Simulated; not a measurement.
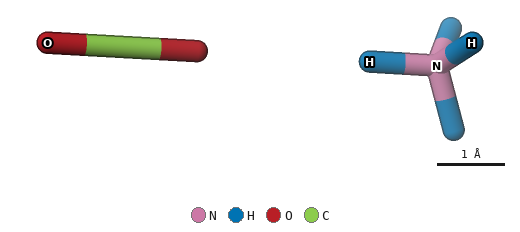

Figure 1. The structure as given in the input (stick view, seen at a tilt).

# Single-point calculation of CH$_{4}$NO$_{2}$ (charge +1)

CH$_{4}$NO$_{2}$, charge +1, computed with RKS B3LYP-D4/def2-TZVPPD.

The geometry: rigid move from PBE0-D4/def2-TZVP.

What the program printed
```
Functional definition: B3LYP
  name "B3LYP"
  cite "Stephens, Devlin, Chabalowski & Frisch, J. Phys. Chem. 98, 11623 (1994) doi:10.1021/j100096a001"
  cite "Becke, Phys. Rev. A 38, 3098 (1988) doi:10.1103/PhysRevA.38.3098"
  cite "Lee, Yang & Parr, Phys. Rev. B 37, 785 (1988) doi:10.1103/PhysRevB.37.785"
  cite "Vosko, Wilk & Nusair, Can. J. Phys. 58, 1200 (1980) doi:10.1139/p80-159"
  parameter a0 = 0.2
  parameter ax = 0.72
  parameter ac = 0.81
  exchange = (1 - a0 - ax)*slater_x + ax*b88_x + a0*exact_x
  correlation = (1 - ac)*vwn_rpa_c + ac*lyp_c
957 factors; their error is unknown
mean field evaluation 1: about -6667.5611 eV, gradient 1.0e2 eV
mean field evaluation 2: about -6652.7525 eV, gradient 1.3e2 eV
mean field evaluation 4: about -6683.1849 eV, gradient 6.4e0 eV
mean field evaluation 8: about -6683.2722 eV, gradient 3.6e-1 eV
mean field -6683.27235354 eV, -245.6057289078 hartree, gradient 2.0e-5 eV, S^2 0.000000; 0 other end points of the search recorded, 0 dependent functions left out
reference -6683.27263114 eV, -245.6057391094 hartree; 16, 16 occupied and 206, 206 virtual orbitals, 957 factors
Total energy: -6683.34710260 eV, -245.6084758851 hartree
```

This output came from the following input.

Input file
```yaml
crystal:
  periodic: [false, false, false]
  atoms:
    - {symbol: N, position_ang: [-0.019926, -0.099750, -1.490685]}
    - {symbol: H, position_ang: [-0.282539, 0.802412, -1.891944]}
    - {symbol: H, position_ang: [-0.698383, -0.807157, -1.779031]}
    - {symbol: H, position_ang: [-0.005436, -0.031042, -0.457668]}
    - {symbol: H, position_ang: [0.906740, -0.363039, -1.831043]}
    - {symbol: O, position_ang: [0.057011, 0.305008, 4.524480]}
    - {symbol: C, position_ang: [0.045224, 0.226434, 3.383480]}
    - {symbol: O, position_ang: [0.033186, 0.146210, 2.218397]}
basis:
  gaussian: {orbitals: "def2-TZVPPD.json"}
total_charge: 1
hamiltonian: {xc: {name: B3LYP}, dispersion: d4}
```

Launched with:
```bash
dft run in.yaml --threads 4 --pin off --events-out ev --progress --plain --max-ram 9574MiB
```

Key numbers

- outcome: converged
- total energy: −6683.3471 eV
- mean-field energy: −6683.2726 eV
- dispersion energy: −0.0745 eV
- SCF solution under orbital rotations: stable
- hardware: 4 threads of Arm Neoverse V1, 23 GiB of memory available, shared host
- wall time: 1.9 s (CPU time 6.5 s)
- peak memory: 0.43 GiB
